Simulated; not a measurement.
## Collinear magnetic orders of V3Se4

Wanted: the moments of V3Se4 and the energy of each order that was tried.

Main program and level: unnamed code; PBEsol with U = 1.92 eV on V d; plane-wave spin-polarised DFT, collinear, default PAW files, self-consistent single point.

### Step 1. Starting point

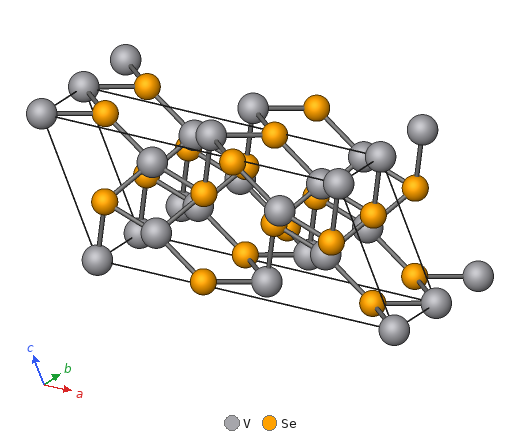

Start, viewed from a free direction; vanadium grey, selenium orange. 1×2×1 cells are drawn. This picture shows the conventional cell, with its axes. Some periodic images of atoms are drawn too.

### Step 2. Run 1 (ferro +++)

A self-consistent run from these starting moments shows which magnetic state they lead to.

All moments start parallel, the simplest order.

Contents of input.yaml:

```yaml
crystal:
  lattice:
    - [6.6235, -1.7315, 0.0]
    - [6.6235, 1.7315, 0.0]
    - [-2.7381307156, 0.0, 5.5670689042]
  atoms:
    - { symbol: V, position: [0.0, 0.0, 0.0], spin: 2.0 }
    - { symbol: V, position: [0.2558, 0.2558, 0.307], spin: 2.0 }
    - { symbol: V, position: [0.7442, 0.7442, 0.693], spin: 2.0 }
    - { symbol: Se, position: [0.6386, 0.6386, 0.9751] }
    - { symbol: Se, position: [0.3614, 0.3614, 0.0249] }
    - { symbol: Se, position: [0.109, 0.109, 0.4503] }
    - { symbol: Se, position: [0.891, 0.891, 0.5497] }
magnetization:
  spin_polarized: true
kpoints:
  mp_grid: { grid: [10, 10, 6] }
hamiltonian:
  xc: pbesol
  hubbard:
    sites: [{ species: V, l: d, u_eff: 1.92 }]
    projectors: ortho-atomic
scf:
  occupations: { method: fermi_dirac, width: 0.1 }
checkpoint:
  write: ground.run
  compress: false
  write_wavefunctions: false
  write_every: 100000
```

Started as:

```bash
$ dft run input.yaml --threads 4 --pin off --max-ram 8192MiB --backend cpu --events-out ev --progress --plain --runs-dir out
```

Numbers of over 12 decimals in the logs are rounded to 6 here.

Output:

```text
Engine: dft, aarch64-unknown-linux-gnu
Pseudopotentials: kind: paw
Pseudopotential: V, paw, valence charge 13, recommended cutoff 420 eV (normal), V.paw
Pseudopotential: Se, paw, valence charge 16, recommended cutoff 420 eV (normal), Se.paw
Functional definition: PBEsol
  exchange = pbesol_x
  correlation = pbesol_c
Crystal: 7 atoms, lattice volume = 127.693 Å³
Basis set: ecut = 420 eV, 2499 PW (Γ)
Bands: 66, of which v1, the nominal top of the filled ones, is band 52 counted from 1 (51 counted from 0)
Symmetry: 4 space group operations
Space group: C2/m (ITA 12), of the structure as read, at distance tolerance 5.0e-5 Å
Magnetic group: BNS 12.58 (UNI 65), of the structure as read, at distance tolerance 5.0e-5 Å
k-points: 172 of 600
Non-local potential: V, projectors of the file, l = 0: 3, l = 1: 2, l = 2: 3, l = 3: 1
Non-local potential: Se, projectors of the file, l = 0: 2, l = 1: 2, l = 2: 3, l = 3: 1
PAW form: soft (Blöchl's): semilocal exchange-correlation on the pseudo side does not see the compensation charge
PAW frozen core: V, regenerated for the run's functional, and the local potential with it (the file was generated under x = pbe(κ = 0.804, μ = 0.219515), c = pbe(β = 0.066725))
PAW frozen core: Se, regenerated for the run's functional, and the local potential with it (the file was generated under x = pbe(κ = 0.804, μ = 0.219515), c = pbe(β = 0.066725))
PAW one-centre angular grid: V, 590 points (default); XC on 64 Gauss nodes
PAW one-centre angular grid: Se, 590 points (default); XC on 64 Gauss nodes
Initial density: superposition of atomic densities (chi_scale 0.1, normalization cell, long waves kept (reshape's long-wave potential 0.05 eV rms))
Starting moments: Σ|m| = 6 μB on 3 of 7 sites
Initial wavefunctions: pseudopotential atomic-orbital guess
Functional: x = pbesol(κ = 0.804, μ = 0.123457), c = pbesol(β = 0.046)
SCF iter   1: F=—  HF=-30362.673094 eV  |F-HF|=—  |Δ(HF+E_count)|=         —  Δρ=1.29e-1 (↑1.29e-1 ↓7.90e-2)  dr2=1.01e2  dr2_m=1.08e0  M=6.730 μB ∫|m|=8.457 μB  β_m=1.00  ethr=3.10e-3  ⟨swp⟩=5.5  Hψ=76303  notcnv=0  defer=11
preconditioner: auto → Kerker (q_TF=auto, 2.632 Å⁻¹)  [metal: Δε(μ)=0.000 eV  Ē_g=7.244 eV  σ=0.100 eV  W_gap=0.00  n_scr=38 (ndim 8)  ℏωp=20.5 eV  f_vac=0.005  D(μ)=5.58/eV (n_scr^D=48)]
spin=Collinear: Kerker preconditioning applied to the charge; magnetization (m = ρ↑ − ρ↓) channel mixes plain (no charge-response kernel on spin).
SCF iter   2: F=—  HF=-30354.084462 eV  |F-HF|=—  |Δ(HF+E_count)|=    8.59e0  Δρ=3.35e-2 (↑3.35e-2 ↓1.98e-2)  dr2=7.91e0  dr2_m=1.70e-1  M=6.664 μB ∫|m|=8.130 μB  β_m=0.30  ethr=3.10e-3  ⟨swp⟩=3.0  Hψ=51511  notcnv=0  defer=656
SCF iter   3: F=—  HF=-30353.488634 eV  |F-HF|=—  |Δ(HF+E_count)|=   5.96e-1  Δρ=2.64e-2 (↑2.64e-2 ↓1.42e-2)  dr2=5.03e0  dr2_m=1.42e-1  M=6.734 μB ∫|m|=8.145 μB  β_m=0.30  ethr=3.10e-3  ⟨swp⟩=2.4  Hψ=28442  notcnv=0  defer=505
SCF iter   4: F=—  HF=-30353.074130 eV  |F-HF|=—  |Δ(HF+E_count)|=   4.15e-1  Δρ=1.81e-2 (↑1.81e-2 ↓9.90e-3)  dr2=2.10e0  dr2_m=5.75e-2  M=6.885 μB ∫|m|=8.215 μB  β_m=1.00  ethr=3.10e-3  ⟨swp⟩=2.0  Hψ=26147  notcnv=0  defer=505
SCF iter   5: F=—  HF=-30352.859842 eV  |F-HF|=—  |Δ(HF+E_count)|=   2.14e-1  Δρ=6.92e-3 (↑6.92e-3 ↓6.62e-3)  dr2=2.82e-1  dr2_m=9.19e-3  M=6.978 μB ∫|m|=8.264 μB  β_m=0.30  ethr=2.04e-3  ⟨swp⟩=3.0  Hψ=37162  notcnv=0  defer=507
SCF iter   6: F=—  HF=-30352.838255 eV  |F-HF|=—  |Δ(HF+E_count)|=   2.16e-2  Δρ=7.15e-3 (↑7.15e-3 ↓2.92e-3)  dr2=1.03e-1  dr2_m=2.22e-2  M=6.984 μB ∫|m|=8.310 μB  β_m=0.30  ethr=2.74e-4  ⟨swp⟩=2.3  Hψ=34234  notcnv=0  defer=504
SCF iter   7: F=—  HF=-30352.885593 eV  |F-HF|=—  |Δ(HF+E_count)|=   4.73e-2  Δρ=4.21e-3 (↑4.21e-3 ↓2.98e-3)  dr2=4.37e-2  dr2_m=6.79e-3  M=6.989 μB ∫|m|=8.327 μB  β_m=0.30  ethr=1.00e-4  ⟨swp⟩=2.0  Hψ=31051  notcnv=0  defer=503
SCF iter   8: F=—  HF=-30352.908565 eV  |F-HF|=—  |Δ(HF+E_count)|=   2.30e-2  Δρ=1.86e-3 (↑1.85e-3 ↓1.86e-3)  dr2=9.33e-3  dr2_m=2.66e-3  M=6.991 μB ∫|m|=8.291 μB  β_m=1.00  ethr=4.25e-5  ⟨swp⟩=2.1  Hψ=32561  notcnv=0  defer=504
SCF iter   9: F=—  HF=-30352.928086 eV  |F-HF|=—  |Δ(HF+E_count)|=   1.95e-2  Δρ=1.25e-3 (↑1.25e-3 ↓8.05e-4)  dr2=3.05e-3  dr2_m=4.98e-4  M=6.993 μB ∫|m|=8.281 μB  β_m=0.30  ethr=9.06e-6  ⟨swp⟩=2.1  Hψ=30383  notcnv=0  defer=504
SCF iter  10: F=—  HF=-30352.941803 eV  |F-HF|=—  |Δ(HF+E_count)|=   1.37e-2  Δρ=1.63e-3 (↑1.63e-3 ↓8.57e-4)  dr2=7.48e-3  dr2_m=9.81e-4  M=6.994 μB ∫|m|=8.284 μB  β_m=0.30  ethr=2.97e-6  ⟨swp⟩=2.0  Hψ=42928  notcnv=0  defer=504
[...]
spin-set hold released at iteration 13 (site moments contracting): the magnetisation degrees of freedom join the quasi-Newton model from the next iteration; the mixer history was flushed
[...]
SCF iter  15: F=—  HF=-30352.961277 eV  |F-HF|=—  |Δ(HF+E_count)|=   3.66e-3  Δρ=5.00e-4 (↑5.00e-4 ↓1.28e-4)  dr2=1.20e-4  dr2_m=1.02e-4  M=6.995 μB ∫|m|=8.197 μB  β_m=0.82  ethr=6.76e-8  ⟨swp⟩=2.2  Hψ=40815  notcnv=0  defer=503
SCF iter  16: F=—  HF=-30352.961808 eV  |F-HF|=—  |Δ(HF+E_count)|=   5.31e-4  Δρ=3.44e-4 (↑3.44e-4 ↓8.70e-5)  dr2=2.43e-4  dr2_m=2.65e-5  M=6.995 μB ∫|m|=8.178 μB  β_m=0.70  ethr=6.76e-8  ⟨swp⟩=2.1  Hψ=40805  notcnv=0  defer=503
SCF iter  17: F=—  HF=-30352.961797 eV  |F-HF|=—  |Δ(HF+E_count)|=   1.12e-5  Δρ=1.89e-4 (↑1.89e-4 ↓3.64e-5)  dr2=7.12e-5  dr2_m=8.83e-6  M=6.995 μB ∫|m|=8.176 μB  β_m=0.74  ethr=6.76e-8  ⟨swp⟩=2.0  Hψ=39717  notcnv=0  defer=503
SCF iter  18: F=—  HF=-30352.961808 eV  |F-HF|=—  |Δ(HF+E_count)|=   1.17e-5  Δρ=1.10e-4 (↑1.10e-4 ↓1.96e-5)  dr2=1.89e-5  dr2_m=2.91e-6  M=6.995 μB ∫|m|=8.174 μB  β_m=0.75  ethr=6.76e-8  ⟨swp⟩=1.5  Hψ=23698  notcnv=0  defer=503
SCF iter  19: F=—  HF=-30352.961815 eV  |F-HF|=—  |Δ(HF+E_count)|=   6.42e-6  Δρ=4.55e-5 (↑4.55e-5 ↓6.47e-6)  dr2=1.20e-6  dr2_m=5.97e-7  M=6.995 μB ∫|m|=8.174 μB  β_m=0.88  ethr=1.83e-8  ⟨swp⟩=2.2  Hψ=32183  notcnv=0  defer=503
SCF iter  20: F=—  HF=-30352.961818 eV  |F-HF|=—  |Δ(HF+E_count)|=   3.76e-6  Δρ=1.80e-5 (↑1.80e-5 ↓4.90e-6)  dr2=3.02e-7  dr2_m=8.96e-8  M=6.995 μB ∫|m|=8.174 μB  β_m=0.89  ethr=1.17e-9  ⟨swp⟩=2.0  Hψ=40258  notcnv=0  defer=503
SCF iter  21: F=—  HF=-30352.961819 eV  |F-HF|=—  |Δ(HF+E_count)|=   4.52e-7  Δρ=6.50e-6 (↑6.50e-6 ↓1.99e-6)  dr2=5.18e-8  dr2_m=1.07e-8  M=6.995 μB ∫|m|=8.174 μB  β_m=0.85  ethr=9.71e-11  ⟨swp⟩=2.0  Hψ=68003  notcnv=0
iter 22 met the thresholds in force, and the SCF goes on: an eigenvalue changes by 0.93 meV, over its tolerance of 0.50 meV (output.eigenvalues, Limitations)
SCF iter  22: F=-30352.961819 eV  HF=-30352.961819 eV  |F-HF|=2.43e-8  |Δ(HF+E_count)|=   1.11e-8  Δρ=3.49e-6 (↑3.49e-6 ↓1.11e-6)  dr2=3.29e-8  dr2_m=3.19e-9  M=6.995 μB ∫|m|=8.174 μB  β_m=0.92  ethr=5.03e-11  ⟨swp⟩=3.0  Hψ=48390  notcnv=0
SCF iter  23: F=-30352.961819 eV  HF=-30352.961819 eV  |F-HF|=1.47e-8  |Δ(HF+E_count)|=   1.93e-9  Δρ=2.31e-6 (↑2.31e-6 ↓3.61e-7)  dr2=1.57e-8  dr2_m=1.34e-9  M=6.995 μB ∫|m|=8.174 μB  ethr=3.19e-11  ⟨swp⟩=1.5  Hψ=62958  notcnv=0
SCF 1 converged in 23 iterations: F = -30352.961819 eV  dr2 = 1.57e-8
  greatest PAW one-centre occupation: 1.000 electrons in one spin orbital (limit 2), on the Se atom at site 6 (counted from 0), in its partial waves of l = 2
SCF converged after 23 iterations
an eigenvalue changed by more than its tolerance at an iteration that met the thresholds in force, so the SCF went on 1 time: the last check found none over its tolerance
Magnetization: 6.9950 μB (54.9975 up, 48.0025 down)
Absolute magnetization: 8.1330 μB (∫|ρ↑−ρ↓|, with the PAW one-centre terms)
Spin contamination: 0.2471 ħ² per cell (⟨S²⟩ above its minimum at these occupations)
Per-site moments (μB) at R_I (Å): [(2.182546, 1.037731), (2.012617, 1.018176), (2.012617, 1.018176), (-0.109265, 1.063205), (-0.109265, 1.063205), (-0.124592, 1.018176), (-0.124592, 1.018176)]
Free energy (F): -30352.961819 eV
Harris-Foulkes:  -30352.961819 eV  (|F-HF|=1.47e-8)
Internal energy: -30352.886970 eV  (E = F + TS)
E sigma→0 (E₀):  -30352.924395 eV
Entropy (-TS):   -0.074849 eV (-10.693 meV/atom)
Fermi energy:    12.507637 eV
--- Per-component energies (eV) ---
  E_band       = -1903.160017
  E_kinetic    = 1488.895481
  E_local      = -12201.042654  (includes V_loc(G=0)·N_el)
  E_nonlocal   = -2492.325736
  E_hartree    = 5961.449065
  E_xc         = -803.687336
  E_vxc        = -889.461522  (∫ρ·V_xc dr)
  E_hubbard    = 4.087933  (on-site DFT+U / exact-exchange correction)
  E_vhub       = -2.839257  (the Hubbard potential's part of the band-sum identity)
  E_paw        = -10737.295411  (= ΣΔE_a)
  E_vpaw       = 270.716938  (= ΣTr[D̂ρ^β])
  E_aug_tail   = -0.001632  (compensation charges beyond the density's cutoff)
  E_ewald      = -11577.449520
  E_core_change = 4.482839  (= ΣΔE_core)
  E_smearing   = -0.074849  (= −TS)
  E_closure    = 0.000000  (closes the sum)
  Σ components = -30352.961819   (vs F -30352.961819, Δ=0.00e0)
Occupation matrices written to <dir>
```

Run time: 97 s. Hardware: 4 threads of Arm Neoverse V2, shared host; peak memory 2.4 GiB.

In the SCF lines HF is the Harris–Foulkes energy and dr2 the Hartree energy of the density residual, in eV; the loop may stop once dr2 is under the threshold and the program's other checks hold. Hψ counts applications of the Hamiltonian.

Site moment by atom:

```
atom  site moment (μB)
  V1              2.18
  V2              2.01
  V3              2.01
 Se4             -0.11
 Se5             -0.11
 Se6             -0.12
 Se7             -0.12
```

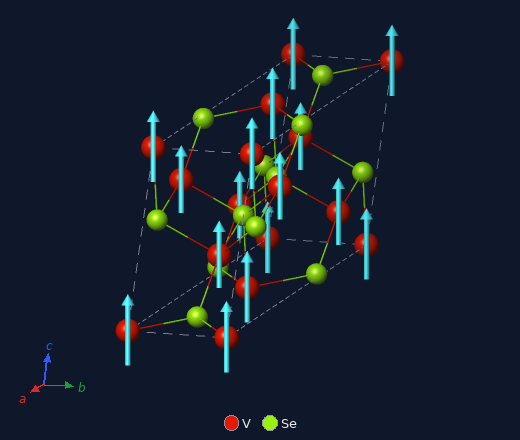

Site moment as arrows, the longest 2.18 μB. Up and down stand for the sign. Arrows give size and sign along the axis of quantisation, drawn up and down the page. Some periodic images of atoms are drawn too.

The run ends ferromagnetic, with moments up to 2.18 μB.

### Step 3. Order 2, typed as ferri ++−

Now an order with opposed moments, at the same cutoff and smearing.

To compare like with like, the orbital state of the lowest run so far is carried over.

Contents of input.yaml:

```yaml
crystal:
  lattice:
    - [6.6235, -1.7315, 0.0]
    - [6.6235, 1.7315, 0.0]
    - [-2.7381307156, 0.0, 5.5670689042]
  atoms:
    - { symbol: V, position: [0.0, 0.0, 0.0], spin: 2.0 }
    - { symbol: V, position: [0.2558, 0.2558, 0.307], spin: 2.0 }
    - { symbol: V, position: [0.7442, 0.7442, 0.693], spin: -2.0 }
    - { symbol: Se, position: [0.6386, 0.6386, 0.9751] }
    - { symbol: Se, position: [0.3614, 0.3614, 0.0249] }
    - { symbol: Se, position: [0.109, 0.109, 0.4503] }
    - { symbol: Se, position: [0.891, 0.891, 0.5497] }
magnetization:
  spin_polarized: true
kpoints:
  mp_grid: { grid: [10, 10, 6] }
hamiltonian:
  xc: pbesol
  hubbard:
    occupation_matrices:
      a0_more:
        matrix:
          - [0.4069, 0.0927, 0.0, -0.0585, 0.0]
          - [0.0927, 0.7402, 0.0, 0.1331, 0.0]
          - [0.0, 0.0, 0.9316, 0.0, -0.0758]
          - [-0.0585, 0.1331, 0.0, 0.8069, 0.0]
          - [0.0, 0.0, -0.0758, 0.0, 0.3637]
      a0_less:
        matrix:
          - [0.1975, -0.0263, 0.0, -0.0018, 0.0]
          - [-0.0263, 0.0671, 0.0, -0.0164, 0.0]
          - [0.0, 0.0, 0.0476, 0.0, 0.0118]
          - [-0.0018, -0.0164, 0.0, 0.0675, 0.0]
          - [0.0, 0.0, 0.0118, 0.0, 0.2069]
      a1_more:
        matrix:
          - [0.9002, -0.0006, 0.0, 0.1292, 0.0]
          - [-0.0006, 0.4851, 0.0, -0.1165, 0.0]
          - [0.0, 0.0, 0.4371, 0.0, 0.1401]
          - [0.1292, -0.1165, 0.0, 0.5913, 0.0]
          - [0.0, 0.0, 0.1401, 0.0, 0.7318]
      a1_less:
        matrix:
          - [0.0671, -0.0215, 0.0, -0.025, 0.0]
          - [-0.0215, 0.1555, 0.0, 0.0644, 0.0]
          - [0.0, 0.0, 0.1998, 0.0, -0.0693]
          - [-0.025, 0.0644, 0.0, 0.141, 0.0]
          - [0.0, 0.0, -0.0693, 0.0, 0.1102]
      a2_more:
        matrix:
          - [0.9002, -0.0006, 0.0, 0.1292, 0.0]
          - [-0.0006, 0.4851, 0.0, -0.1165, 0.0]
          - [0.0, 0.0, 0.4371, 0.0, 0.1401]
          - [0.1292, -0.1165, 0.0, 0.5913, 0.0]
          - [0.0, 0.0, 0.1401, 0.0, 0.7318]
      a2_less:
        matrix:
          - [0.0671, -0.0215, 0.0, -0.025, 0.0]
          - [-0.0215, 0.1555, 0.0, 0.0644, 0.0]
          - [0.0, 0.0, 0.1998, 0.0, -0.0693]
          - [-0.025, 0.0644, 0.0, 0.141, 0.0]
          - [0.0, 0.0, -0.0693, 0.0, 0.1102]
    sites:
      - { site: 0, l: d, u_eff: 1.92, starting_ns: [{ spin: up, occupation_matrix: a0_more }, { spin: down, occupation_matrix: a0_less }] }
      - { site: 1, l: d, u_eff: 1.92, starting_ns: [{ spin: up, occupation_matrix: a1_more }, { spin: down, occupation_matrix: a1_less }] }
      - { site: 2, l: d, u_eff: 1.92, starting_ns: [{ spin: up, occupation_matrix: a2_less }, { spin: down, occupation_matrix: a2_more }] }
    projectors: ortho-atomic
scf:
  occupations: { method: fermi_dirac, width: 0.1 }
  lower_state_search: "off"
checkpoint:
  write: ground.run
  compress: false
  write_wavefunctions: false
  write_every: 100000
```

Output:

```text
[...]
Crystal: 7 atoms, lattice volume = 127.693 Å³
Basis set: ecut = 420 eV, 2499 PW (Γ)
Bands: 66, of which v1, the nominal top of the filled ones, is band 52 counted from 1 (51 counted from 0)
Symmetry: 2 space group operations
[...]
k-points: 172 of 600 (time reversal used)
[...]
Starting moments: Σ|m| = 6 μB on 3 of 7 sites
[...]
SCF iter   1: F=—  HF=-30363.910684 eV  |F-HF|=—  |Δ(HF+E_count)|=         —  Δρ=1.18e-1 (↑1.18e-1 ↓9.96e-2)  dr2=1.03e2  dr2_m=1.21e0  M=2.511 μB ∫|m|=8.159 μB  β_m=1.00  ethr=3.10e-3  ⟨swp⟩=5.5  Hψ=75843  notcnv=0  defer=79
[...]
SCF iter  24: F=-30352.980933 eV  HF=-30352.980933 eV  |F-HF|=4.35e-8  |Δ(HF+E_count)|=   6.36e-8  Δρ=4.53e-6 (↑4.53e-6 ↓2.35e-6)  dr2=5.30e-8  dr2_m=6.96e-9  M=2.152 μB ∫|m|=6.832 μB  ethr=9.71e-11  ⟨swp⟩=1.0  Hψ=59471  notcnv=0
SCF 1 converged in 24 iterations: F = -30352.980933 eV  dr2 = 5.30e-8
[...]
SCF converged after 24 iterations
Magnetization: 2.1517 μB (52.5759 up, 50.4241 down)
Absolute magnetization: 6.8255 μB (∫|ρ↑−ρ↓|, with the PAW one-centre terms)
[...]
Per-site moments (μB) at R_I (Å): [(1.997584, 1.037731), (1.675931, 1.018176), (-1.737158, 1.018176), (-0.072046, 1.063205), (-0.023720, 1.063205), (0.00253287, 1.018176), (-0.060931, 1.018176)]
Free energy (F): -30352.980933 eV
[...]
Internal energy: -30352.881466 eV  (E = F + TS)
E sigma→0 (E₀):  -30352.931200 eV
Entropy (-TS):   -0.099467 eV (-14.210 meV/atom)
Fermi energy:    12.163368 eV
[...]
--- Specified on-site occupations, and those of the state reported ---
  electrons in the specified blocks: 11.4741 specified, 11.5204 found
  site 2 (l=d) ↓: largest change of an orbital's occupation 0.3720; electrons 3.1455 specified, 2.9803 found; spectral distance 0.1659
  site 1 (l=d) ↑: largest change of an orbital's occupation 0.3512; electrons 3.1455 specified, 2.9364 found; spectral distance 0.2289
[...]
Occupation matrices written to <dir>
```

The job ended after 2.5 min (4 threads; peak memory 2.4 GiB; 9.8 min of CPU time).

Site moment by atom:

```
atom  site moment (μB)
  V1              2.00
  V2              1.68
  V3             -1.74
 Se4             -0.07
 Se5             -0.02
 Se6              0.00
 Se7             -0.06
```

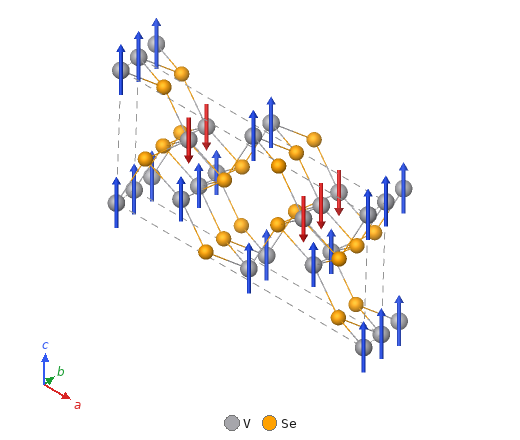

Site moment as arrows, the longest 2.00 μB. Up and down stand for the sign. Arrows give size and sign along the axis of quantisation, drawn up and down the page. The two directions have two colours. 1×2×1 conventional cells are drawn. Some periodic images of atoms are drawn too.

The program warns that the typed orbital occupations were not kept in this run.

The run ends ferrimagnetic, with moments up to 2.00 μB, 2.73 meV an atom below the first run in free energy.

[end of part 1 of 3]

[Logs and program files are shortened in this print: banners, set-up blocks, solver, clock and traceback lines can be left out without a mark of their own.]

[Logs are printed without paths, hosts, clocks, repeated set-up lines and the standing remarks that a program may print on its own settings, such as how far it seeks lower states.]

[Hosts, paths, dates, database ids (printed as entryN), source tags and the programs' standing remarks are cut or masked in the printed files.]

[Where a cell is said to come from a database of computed structures, the database is the Materials Project.]
